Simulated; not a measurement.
# MoS₂ and MoTe₂ side by side

MoS₂ and MoTe₂ in one structure type (P6₃/mmc), both from a PBEsol calculation by the program. They differ in one element alone, S and Te, which stand in one column of the periodic table. Each panel has its zero at its own valence-band top.

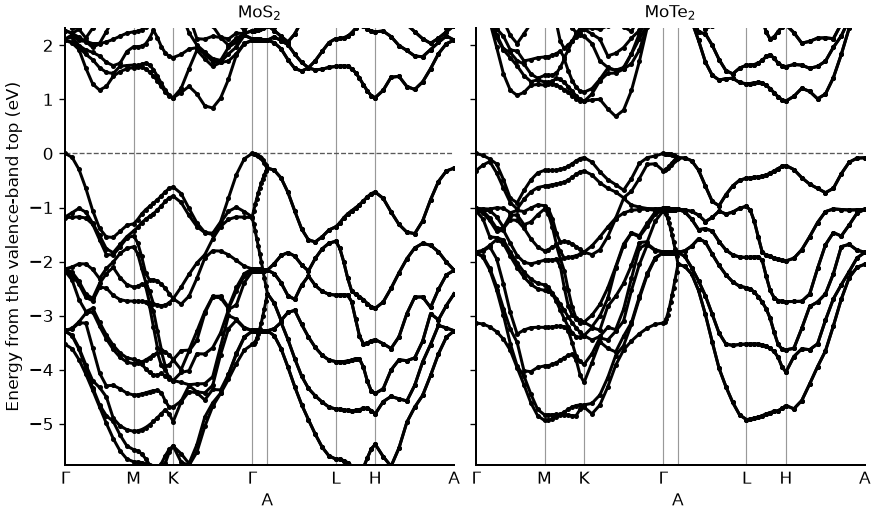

| compound | a (Å) | gap on the path (eV) | kind | valence top | conduction bottom |
| --- | --- | --- | --- | --- | --- |
| MoS₂ | 3.17 | 0.84 | indirect | Γ | between K and Γ (about 50 % of the way from K) |
| MoTe₂ | 3.52 | 0.69 | indirect | Γ | between K and Γ (about 40 % of the way from K) |

From MoS₂ to MoTe₂ the gap falls, from 0.84 to 0.69 eV. Both gaps are indirect on this path. Spin–orbit coupling is left out, which matters most for the heaviest of them.

Run times and hardware (SCF, bands and DOS, PBEsol, 6 atoms, k-mesh 12×12×2, cutoff 420 eV, dense mesh 18×18×4), on shared hosts:

| formula | hardware | wall time |
| --- | --- | --- |
| MoS2 | 4 threads of Intel Xeon Platinum 8488C (Sapphire Rapids) | 5.6 s |
| Te2Mo | 4 threads of Arm Neoverse V2 | 26 s |
